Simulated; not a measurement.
## SnPHO3 (Cc): the G0W0 gap against the k mesh

How dense a mesh does GW need for SnPHO3 (Cc), and how does the time grow?

Calculated with an electronic-structure code; G0W0 on PBE, plane waves, PAW; PAW set soft_1.

### Step 1. Set-up

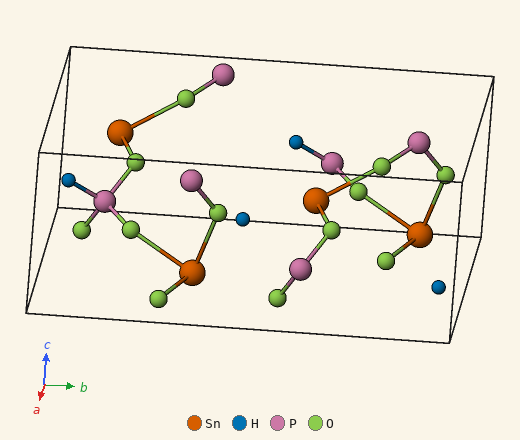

The cell as given, slightly off an axis (tin orange, hydrogen blue, phosphorus pink, oxygen green). This picture shows the conventional cell, with its axes. Bonds to atoms that aren't drawn are left out. Some periodic images of atoms are drawn too.

As a file:

```cif
data_structure
_symmetry_space_group_name_H-M 'P 1'
_symmetry_Int_Tables_number 1
_cell_length_a 7.1153
_cell_length_b 7.1153
_cell_length_c 4.6819
_cell_angle_alpha 104.807
_cell_angle_beta 104.807
_cell_angle_gamma 120.368
_cell_volume 175.43
loop_
_atom_site_label
_atom_site_type_symbol
_atom_site_fract_x
_atom_site_fract_y
_atom_site_fract_z
_atom_site_occupancy
Sn1 Sn 0.03463 0.75762 0.94131 1
Sn2 Sn 0.75762 0.03463 0.44131 1
H3 H 0.41254 0.30196 0.89693 1
H4 H 0.30196 0.41254 0.39693 1
P5 P 0.63862 0.36570 0.10893 1
P6 P 0.36570 0.63862 0.60893 1
O7 O 0.76269 0.60704 0.41906 1
O8 O 0.60704 0.76269 0.91906 1
O9 O 0.56563 0.14316 0.17399 1
O10 O 0.14316 0.56563 0.67399 1
O11 O 0.79227 0.39886 0.91665 1
O12 O 0.39886 0.79227 0.41665 1
```

Geometry: measured cell, ions relaxed with PBE. The runs that relaxed it are not among those shown.

### Step 2. The 2×2×2 mesh

Now the one-shot GW correction: screening in the RPA, then the self-energy of the levels asked for. This step takes PAW set soft_1 files.

input.yaml reads:

```yaml
crystal:
  lattice:
    - [3.53785, -6.1734, 0.0]
    - [3.53785, 6.1734, 0.0]
    - [-2.4064519505, 0.0, 4.0161146174]
  atoms:
    - { symbol: Sn, position: [0.0346348397, 0.7576168482, 0.9413116492] }
    - { symbol: Sn, position: [0.7576168482, 0.0346348397, 0.4413116492] }
    - { symbol: H, position: [0.4125363365, 0.3019608886, 0.896928282] }
    - { symbol: H, position: [0.3019608886, 0.4125363365, 0.396928282] }
    - { symbol: P, position: [0.6386177545, 0.3656956079, 0.108934328] }
    - { symbol: P, position: [0.3656956079, 0.6386177545, 0.608934328] }
    - { symbol: O, position: [0.762687513, 0.6070401173, 0.4190579079] }
    - { symbol: O, position: [0.6070401173, 0.762687513, 0.9190579079] }
    - { symbol: O, position: [0.5656347291, 0.1431609431, 0.173991049] }
    - { symbol: O, position: [0.1431609431, 0.5656347291, 0.673991049] }
    - { symbol: O, position: [0.7922713772, 0.3988630448, 0.916646784] }
    - { symbol: O, position: [0.3988630448, 0.7922713772, 0.416646784] }
kpoints:
  mp_grid: { grid: [2, 2, 2] }
hamiltonian:
  xc: pbe
  pseudopotentials: { kind: paw, paw: { folder: soft_1 } }
scf:
  occupations: { method: fixed }
gw:
  n_empty_bands: 398
  ecut_chi: 100
  qp_bands: [v4, c4]
  qp_kpoints: band_edges
  screening: { model: contour_deformation }
```

Run with:

```
$ dft run input.yaml --threads 2 --pin off --max-ram 92160MiB --backend cuda --events-out ev --progress --plain --runs-dir out --devices 1 --max-vram 13GiB
```

Numbers of over 12 decimals in the logs are rounded to 6 here.

The program printed:

```text
GPUs: using 1 of 1 available (devices: 1).
Engine: dft, x86_64-unknown-linux-gnu
Pseudopotentials: kind: paw
Pseudopotential: Sn, paw, valence charge 14, recommended cutoff 420 eV (normal), soft_1/Sn.paw
Pseudopotential: H, paw, valence charge 1, recommended cutoff 420 eV (normal), soft_1/H.paw
Pseudopotential: P, paw, valence charge 5, recommended cutoff 420 eV (normal), soft_1/P.paw
Pseudopotential: O, paw, valence charge 6, recommended cutoff 420 eV (normal), soft_1/O.paw
Functional definition: PBE
  parameter kappa = 0.804
  parameter beta = 0.066725
  exchange = pbe_x(kappa = kappa, mu = beta*pi^2/3)
  correlation = pbe_c(beta = beta)
device memory: the entry about to start is reckoned to put 2.1 GiB on a device that reports 45.6 GiB free (of which the cap on the GPU budget leaves the run 13.0 GiB)
GPU FFT provider: cuFFT
GPU libraries: cuBLAS 13.8.2, cuFFT 12.4.0, cuSOLVER 12.3.4
Crystal: 12 atoms, lattice volume = 175.428 Å³
Basis set: ecut = 420 eV, 3423 PW (Γ)
Bands: 50, of which v1, the nominal top of the filled ones, is band 38 counted from 1 (37 counted from 0)
Symmetry: 2 space group operations
Space group: Cc (ITA 9), of the structure as read, at distance tolerance 5.6e-5 Å
k-points: 6 of 8
Non-local potential: Sn, projectors of the file, l = 0: 2, l = 1: 2, l = 2: 2, l = 3: 1
Non-local potential: H, projectors of the file, l = 0: 2, l = 1: 1
Non-local potential: P, projectors of the file, l = 0: 2, l = 1: 2, l = 2: 1
Non-local potential: O, projectors of the file, l = 0: 2, l = 1: 2, l = 2: 1
PAW form: soft (Blöchl's): semilocal exchange-correlation on the pseudo side does not see the compensation charge
PAW one-centre angular grid: Sn, 590 points (default); XC on 64 Gauss nodes
PAW one-centre angular grid: H, 110 points (default); XC on 64 Gauss nodes
PAW one-centre angular grid: P, 110 points (default); XC on 64 Gauss nodes
PAW one-centre angular grid: O, 110 points (default); XC on 64 Gauss nodes
Initial density: superposition of atomic densities (chi_scale 0.1, normalization cell, long waves kept (reshape's long-wave potential 0.29 eV rms))
Initial wavefunctions: pseudopotential atomic-orbital guess
GPU buffer pool allocated for 73728 grid points (all kernels)
GPU transforms: local potential and band sums: pruned to the plane-wave sphere, on 48×48×32
Functional: x = pbe(κ = 0.804, μ = 0.219515), c = pbe(β = 0.066725)
SCF iter   1: F=—  HF=-17002.347018 eV  |F-HF|=—  |Δ(HF+E_count)|=         —  Δρ=7.79e-2  dr2=9.51e0  ethr=3.10e-3  ⟨swp⟩=5.0  Hψ=1183  notcnv=0  defer=51
preconditioner: auto → Resta (q_TF=auto, 2.373 Å⁻¹)  ε∞=2.9  [insulator: Δε(μ)=3.884 eV  Ē_g=17.937 eV  n_scr=42 (ndim 8)  ℏωp=24.4 eV  f_vac=0.044  ε∞_Penn≈2.9]
SCF iter   2: F=—  HF=-16999.950136 eV  |F-HF|=—  |Δ(HF+E_count)|=    2.40e0  Δρ=3.60e-2  dr2=1.68e0  ethr=3.10e-3  ⟨swp⟩=3.0  Hψ=633  notcnv=0  defer=55
SCF iter   3: F=—  HF=-16999.610592 eV  |F-HF|=—  |Δ(HF+E_count)|=   3.40e-1  Δρ=1.45e-2  dr2=3.39e-1  ethr=2.21e-3  ⟨swp⟩=3.8  Hψ=518  notcnv=0  defer=60
SCF iter   4: F=—  HF=-16999.555950 eV  |F-HF|=—  |Δ(HF+E_count)|=   5.46e-2  Δρ=3.53e-3  dr2=1.79e-2  ethr=4.46e-4  ⟨swp⟩=2.3  Hψ=507  notcnv=0  defer=60
SCF iter   5: F=—  HF=-16999.562885 eV  |F-HF|=—  |Δ(HF+E_count)|=   6.93e-3  Δρ=1.07e-3  dr2=1.92e-3  ethr=2.35e-5  ⟨swp⟩=3.0  Hψ=431  notcnv=0  defer=60
SCF iter   6: F=—  HF=-16999.564585 eV  |F-HF|=—  |Δ(HF+E_count)|=   1.70e-3  Δρ=9.17e-4  dr2=1.28e-3  ethr=2.53e-6  ⟨swp⟩=3.0  Hψ=490  notcnv=0  defer=60
SCF iter   7: F=—  HF=-16999.564594 eV  |F-HF|=—  |Δ(HF+E_count)|=   9.20e-6  Δρ=1.68e-4  dr2=4.38e-5  ethr=1.68e-6  ⟨swp⟩=2.2  Hψ=410  notcnv=0  defer=60
SCF iter   8: F=—  HF=-16999.564671 eV  |F-HF|=—  |Δ(HF+E_count)|=   7.70e-5  Δρ=3.72e-5  dr2=2.70e-6  ethr=5.76e-8  ⟨swp⟩=2.7  Hψ=454  notcnv=0  defer=55
[...]
device memory: the entry about to start is reckoned to put 3.3 GiB on a device that reports 43.7 GiB free (of which the cap on the GPU budget leaves the run 13.0 GiB)
NSCF: frozen V_eff on 6 k-points
G₀W₀ screening: q 1/6
[... further progress lines ...]
device memory: the entry about to start is reckoned to put 0.9 GiB on a device that reports 44.0 GiB free (of which the cap on the GPU budget leaves the run 13.0 GiB)
NSCF: frozen V_eff on 1 k-points
device memory: the entry about to start is reckoned to put 0.9 GiB on a device that reports 43.7 GiB free (of which the cap on the GPU budget leaves the run 13.0 GiB)
NSCF: frozen V_eff on 1 k-points
device memory: the entry about to start is reckoned to put 0.9 GiB on a device that reports 43.8 GiB free (of which the cap on the GPU budget leaves the run 13.0 GiB)
NSCF: frozen V_eff on 1 k-points
device memory: the entry about to start is reckoned to put 0.8 GiB on a device that reports 43.8 GiB free (of which the cap on the GPU budget leaves the run 13.0 GiB)
NSCF: frozen V_eff on 1 k-points
SCF converged after 11 iterations
Free energy (F): -16999.564678 eV
Harris-Foulkes:  -16999.564678 eV  (|F-HF|=3.98e-9)
Internal energy: -16999.564678 eV  (E = F + TS)
E sigma→0 (E₀):  -16999.564678 eV
Fermi energy:    4.551416 eV
--- Per-component energies (eV) ---
  E_band       = -466.059998
  E_kinetic    = 1532.908884
  E_local      = -6093.896432  (includes V_loc(G=0)·N_el)
  E_nonlocal   = 665.678630
  E_hartree    = 2604.439002
  E_xc         = -848.730663
  E_vxc        = -857.811860  (∫ρ·V_xc dr)
  E_paw        = -10831.574009  (= ΣΔE_a)
  E_vpaw       = -921.822988  (= ΣTr[D̂ρ^β])
  E_aug_tail   = 0.003085  (compensation charges beyond the density's cutoff)
  E_ewald      = -4028.393175
  E_smearing   = -0.000000  (= −TS)
  E_closure    = -0.000000  (closes the sum)
  Σ components = -16999.564678   (vs F -16999.564678, Δ=0.00e0)
--- Band table (eV; the first three rows and the last of 6) ---
  k-point 0: bands = [... 34 lower, 2.7991, 2.8939, 3.7151, 4.5514, 8.3249, 9.5657, 9.6379, 9.8448, ... 8 higher]
  k-point 1: bands = [... 34 lower, 3.1625, 3.1625, 3.7261, 3.7261, 8.1472, 8.1472, 10.0586, 10.0586, ... 8 higher]
  k-point 2: bands = [... 34 lower, 2.7522, 2.9131, 3.6609, 4.2986, 8.8695, 9.1175, 9.5121, 10.1033, ... 8 higher]
  k-point 5: bands = [... 34 lower, 3.1704, 3.1704, 3.7720, 3.7720, 8.2019, 8.2019, 9.5551, 9.5551, ... 8 higher]
--- G₀W₀: contour deformation, 6 samples at zero and on the imaginary axis and 1 off it, 8 q-points, 398 empty bands' worth ---
  eigenvalues of the whole cell's RPA ε∞ on this k-mesh (on a slab, of 1 + 4πα/V) = 3.2806, 3.4172, 3.4555; static W/v taken at q = 0 is 0.295726
  gw.qp_kpoints: band_edges: 6 of 6 stored k-points solved, in 1 pass; an edge of the gap read off the rows below is read off those points alone
    ik  band        ε_KS         Σx   Σc(E_QP)       V_xc       Z   E_QP_lin       E_QP  E_QP is
     0    35      2.7991   -24.5162     4.3056   -19.1773  0.7600     1.7483     1.7660  root
     0    36      2.8939   -25.5286     4.7565   -19.7846  0.7509     1.8894     1.9066  root
     0    37      3.7151   -21.9332     3.0438   -17.8616  0.7778     2.6726     2.6874  root
     0    38      4.5514   -20.5604     2.0872   -17.5612  0.7897     3.6300     3.6394  root
     0    39      8.3249    -7.6587    -3.5503   -11.9592  0.8203     9.0813     9.0751  root
     0    40      9.5657    -9.3874    -3.6486   -13.9845  0.8052    10.5258    10.5142  root
     0    41      9.6379    -6.9568    -3.9023   -11.6804  0.8128    10.4683    10.4592  root
     0    42      9.8448    -8.6297    -3.7706   -13.3343  0.8047    10.7910    10.7789  root
     1    35      3.1625   -25.0386     4.3607   -19.7144  0.7567     2.1835     2.1990  root
     1    36      3.1625   -25.0386     4.3607   -19.7144  0.7567     2.1835     2.1990  root
     1    37      3.7261   -21.1718     2.7219   -17.4476  0.7806     2.7102     2.7238  root
     1    38      3.7261   -21.1718     2.7219   -17.4476  0.7806     2.7102     2.7238  root
     1    39      8.1472    -7.6371    -3.3752   -11.6934  0.8178     8.8333     8.8283  root
     1    40      8.1472    -7.6371    -3.3752   -11.6934  0.8178     8.8333     8.8283  root
[...]
5    38      3.7720   -20.9546     2.5653   -17.3894  0.7823     2.7589     2.7722  root
     5    39      8.2019    -7.5032    -3.3752   -11.5541  0.8188     8.8826     8.8776  root
     5    40      8.2019    -7.5032    -3.3752   -11.5541  0.8188     8.8826     8.8776  root
     5    41      9.5551    -8.3266    -3.7427   -12.9721  0.8103    10.4686    10.4579  root
     5    42      9.5551    -8.3266    -3.7427   -12.9721  0.8103    10.4686    10.4579  root
```

The job ended after 14 s (1 × NVIDIA H100 80GB HBM3 (shared by 6 runs) with 2 threads of AMD EPYC 7R13 (Zen 3), shared host; peak memory 1.4 GiB).

In the SCF lines HF is the Harris–Foulkes energy and dr2 the Hartree energy of the density residual, in eV; the loop may stop once dr2 is under the threshold and the program's other checks hold. Hψ counts applications of the Hamiltonian.

This step gave:

* bands summed: 436
* RPA ε∞ on this mesh (eigenvalues): 3.281, 3.417, 3.455
* plane waves in the screening matrix: 389
* q-points in the mesh: 8
* G0W0 gap on the mesh: 5.189 eV
* k of the valence top: 0, 0, 0
* k of the conduction bottom: 0, 0, -0.5
* starting gap on the mesh: 3.596 eV
* Z at the valence top: 0.7897
* Z at the conduction bottom: 0.8178
* least direct G0W0 gap on the computed points: 5.436 eV

The gap on the mesh goes from 3.60 eV to 5.19 eV, a correction of +1.59 eV. Between the two edge states, bare exchange in place of the xc potential would open the gap by 7.06 eV, and correlation takes back 5.46 eV.

### Step 3. The 2×2×4 mesh

Only the mesh changes. It samples the long-range screening, which converges on its own terms.

Changes to input.yaml since step 2:

```diff
@@ -19,3 +19,3 @@
 kpoints:
-  mp_grid: { grid: [2, 2, 2] }
+  mp_grid: { grid: [2, 2, 4] }
 hamiltonian:
```

The program printed:

```text
GPUs: using 1 of 1 available (devices: 1).
[...]
GPU FFT provider: cuFFT
GPU libraries: cuBLAS 13.8.2, cuFFT 12.4.0, cuSOLVER 12.3.4
Crystal: 12 atoms, lattice volume = 175.428 Å³
Basis set: ecut = 420 eV, 3423 PW (Γ)
Bands: 50, of which v1, the nominal top of the filled ones, is band 38 counted from 1 (37 counted from 0)
Symmetry: 2 space group operations
[...]
k-points: 9 of 16 (time reversal used)
[...]
GPU buffer pool allocated for 73728 grid points (all kernels)
[...]
SCF iter   1: F=—  HF=-17002.346185 eV  |F-HF|=—  |Δ(HF+E_count)|=         —  Δρ=7.79e-2  dr2=9.51e0  ethr=3.10e-3  ⟨swp⟩=5.0  Hψ=1792  notcnv=0  defer=78
[...]
SCF iter  11: F=-16999.564067 eV  HF=-16999.564067 eV  |F-HF|=4.89e-9  |Δ(HF+E_count)|=   1.71e-8  Δρ=1.84e-6  dr2=6.44e-9  ethr=1.32e-10  ⟨swp⟩=1.8  Hψ=1068  notcnv=0
SCF 1 converged in 11 iterations: F = -16999.564067 eV  dr2 = 6.44e-9
[...]
0    35      2.7989   -24.4958     4.2890   -19.1733  0.7608     1.7480     1.7655  root
     0    36      2.8935   -25.5053     4.7358   -19.7891  0.7517     1.8965     1.9132  root
     0    37      3.7145   -21.8878     3.0041   -17.8594  0.7789     2.6759     2.6903  root
     0    38      4.5514   -20.5090     2.0400   -17.5610  0.7909     3.6344     3.6435  root
     0    39      8.3251    -7.6778    -3.5273   -11.9599  0.8213     9.0861     9.0799  root
     0    40      9.5656    -9.4009    -3.6303   -13.9841  0.8060    10.5301    10.5185  root
     0    41      9.6377    -7.0314    -3.8335   -11.6809  0.8143    10.4625    10.4537  root
     0    42      9.8452    -8.6485    -3.7476   -13.3347  0.8058    10.7958    10.7838  root
[...]
8    39      8.2024    -7.5587    -3.3192   -11.5546  0.8205     8.8839     8.8790  root
     8    40      8.2024    -7.5587    -3.3192   -11.5546  0.8205     8.8839     8.8790  root
     8    41      9.5552    -8.3409    -3.7219   -12.9724  0.8114    10.4754    10.4648  root
     8    42      9.5552    -8.3409    -3.7219   -12.9724  0.8114    10.4754    10.4648  root
[key lines of the parts left out:]
SCF converged after 11 iterations
Free energy (F): -16999.564067 eV
Fermi energy:    4.551416 eV
```

It took 16 s on 1 × NVIDIA H100 80GB HBM3 (shared by 6 runs) with 2 threads; peak memory 1.5 GiB; 18 s of CPU time.

Numbers from this step:

* bands summed: 436
* RPA ε∞ on this mesh (eigenvalues): 3.287, 3.409, 3.459
* plane waves in the screening matrix: 389
* q-points in the mesh: 16
* G0W0 gap on the mesh: 5.188 eV
* k of the valence top: 0, 0, 0
* k of the conduction bottom: 0, 0, -0.5
* starting gap on the mesh: 3.596 eV
* Z at the valence top: 0.7909
* Z at the conduction bottom: 0.8193
* least direct G0W0 gap on the computed points: 5.436 eV

Against the run with 2×2×2 mesh, 398 empty bands, screening to 100 eV, PAW set soft_1 files, the gap moves by −0.001 eV.

### Step 4. The 4×4×4 mesh

Changes to input.yaml since step 3:

```diff
@@ -19,3 +19,3 @@
 kpoints:
-  mp_grid: { grid: [2, 2, 4] }
+  mp_grid: { grid: [4, 4, 4] }
 hamiltonian:
```

The program printed:

```text
GPUs: using 1 of 1 available (devices: 1).
[...]
GPU FFT provider: cuFFT
GPU libraries: cuBLAS 13.8.2, cuFFT 12.4.0, cuSOLVER 12.3.4
Crystal: 12 atoms, lattice volume = 175.428 Å³
Basis set: ecut = 420 eV, 3423 PW (Γ)
Bands: 50, of which v1, the nominal top of the filled ones, is band 38 counted from 1 (37 counted from 0)
Symmetry: 2 space group operations
[...]
k-points: 24 of 64 (time reversal used)
[...]
0    42      9.8447    -8.6696    -3.7244   -13.3346  0.8066    10.7972    10.7853  root
[...]
23    39      8.2019    -7.5886    -3.2859   -11.5547  0.8220     8.8868     8.8821  root
    23    40      8.2019    -7.5886    -3.2859   -11.5547  0.8220     8.8868     8.8821  root
    23    41      9.5548    -8.3679    -3.6930   -12.9726  0.8125    10.4770    10.4665  root
    23    42      9.5548    -8.3679    -3.6930   -12.9726  0.8125    10.4770    10.4665  root
[key lines of the parts left out:]
SCF converged after 11 iterations
Free energy (F): -16999.569346 eV
Fermi energy:    4.550727 eV
```

The job ended after 3.4 min (1 × NVIDIA H100 80GB HBM3 (shared by 6 runs) with 2 threads; peak memory 2.4 GiB; 5.5 min of CPU time).

This step gave:

| Item | Value |
| --- | --- |
| bands summed | 436 |
| RPA ε∞ on this mesh (eigenvalues) | 3.272, 3.376, 3.436 |
| plane waves in the screening matrix | 389 |
| G0W0 gap on the mesh | 5.182 eV |
| k of the valence top | 0, 0, 0 |
| k of the conduction bottom | 0, 0, -0.5 |
| starting gap on the mesh | 3.596 eV |
| least direct G0W0 gap on the computed points | 5.425 eV |

Against the run with 2×2×4 mesh, 398 empty bands, screening to 100 eV, PAW set soft_1 files, the gap moves by −0.006 eV.

### Step 5. The 4×4×6 mesh

Changes to input.yaml since step 4:

```diff
@@ -19,3 +19,3 @@
 kpoints:
-  mp_grid: { grid: [4, 4, 4] }
+  mp_grid: { grid: [4, 4, 6] }
 hamiltonian:
```

The program printed:

```text
GPUs: using 1 of 1 available (devices: 1).
[...]
GPU FFT provider: cuFFT
GPU libraries: cuBLAS 13.8.2, cuFFT 12.4.0, cuSOLVER 12.3.4
Crystal: 12 atoms, lattice volume = 175.428 Å³
Basis set: ecut = 420 eV, 3423 PW (Γ)
Bands: 50, of which v1, the nominal top of the filled ones, is band 38 counted from 1 (37 counted from 0)
Symmetry: 2 space group operations
[...]
k-points: 34 of 96 (time reversal used)
[...]
0    42      9.8447    -8.6707    -3.7226   -13.3346  0.8067    10.7978    10.7860  root
[...]
33    39      8.2019    -7.5944    -3.2801   -11.5547  0.8222     8.8868     8.8821  root
    33    40      8.2019    -7.5944    -3.2801   -11.5547  0.8222     8.8868     8.8821  root
    33    41      9.5548    -8.3689    -3.6911   -12.9726  0.8126    10.4778    10.4673  root
    33    42      9.5548    -8.3689    -3.6911   -12.9726  0.8126    10.4778    10.4673  root
[key lines of the parts left out:]
SCF converged after 11 iterations
Free energy (F): -16999.569376 eV
Fermi energy:    4.550730 eV
```

Elapsed: 2.5 min, on 1 × NVIDIA H100 80GB HBM3 (shared by 6 runs) with 2 threads; peak memory 2.9 GiB.

Numbers from this step:

```
bands summed                                 : 436
RPA ε∞ on this mesh (eigenvalues)            : 3.272, 3.376, 3.436
plane waves in the screening matrix          : 389
G0W0 gap on the mesh                         : 5.182 eV
k of the valence top                         : 0, 0, 0
k of the conduction bottom                   : 0, 0, -0.5
starting gap on the mesh                     : 3.596 eV
least direct G0W0 gap on the computed points : 5.426 eV
```

Against the run with 4×4×4 mesh, 398 empty bands, screening to 100 eV, PAW set soft_1 files, the gap moves by +0.000 eV.

### Step 6. The meshes together

Times are wall times on 1 × NVIDIA H100 80GB HBM3 (shared by 6 runs) with 2 threads of AMD EPYC 7R13 (Zen 3), shared host, good to a factor of about two.

| mesh | points | irreducible | start (eV) | G0W0 (eV) | shift (eV) | RPA ε∞ (mean) | time |
| --- | --- | --- | --- | --- | --- | --- | --- |
| 2×2×2 | 8 | 6 | 3.596 | 5.189 | +1.593 | 3.38 | 14 s |
| 2×2×4 | 16 | 9 | 3.596 | 5.188 | +1.591 | 3.39 | 16 s |
| 4×4×4 | 64 | 24 | 3.596 | 5.182 | +1.585 | 3.36 | 3.4 min |
| 4×4×6 | 96 | 34 | 3.596 | 5.182 | +1.585 | 3.36 | 2.5 min |

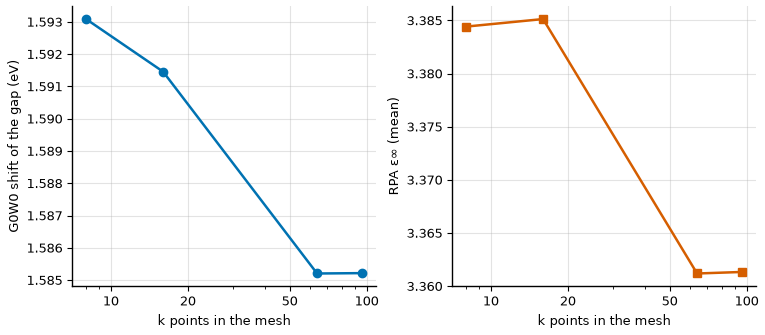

Shift and screening against the mesh.

### Step 7. Summary of results

* 2×2×2: 5.189 eV (shift +1.593)
* 2×2×4: 5.188 eV (shift +1.591)
* 4×4×4: 5.182 eV (shift +1.585)
* 4×4×6: 5.182 eV (shift +1.585)
* settings: PBE start, 398 empty bands, 100 eV

What this shows: The shift is +1.59 eV on 2×2×2 and +1.59 eV on 4×4×6; the last step moves it by +0.000 eV. The RPA ε∞ (mean) ranges from 3.36 to 3.39 and ends at 3.36. From 8 to 96 points the time grows 11-fold. Bands and cutoff are modest here, so the values stand off the basis limit. The many-body steps are scalar-relativistic: spin-orbit coupling is not in them.

[Paths, hosts, dates, memory and timing lines, banners, echoed tables and standing remarks are left out of the program output.]

[Logs are printed without paths, hosts, clocks, repeated set-up lines and the standing remarks that a program may print on its own settings, such as how far it seeks lower states.]

[Runs of the session that timed out or met a known fault of the program may be left out.]

[Cells called generated may have been cut or substituted from an entry of the Crystallography Open Database or the Materials Project.]

[Hosts, paths, dates, database ids (printed as entryN), source tags and the programs' standing remarks are cut or masked in the printed files.]
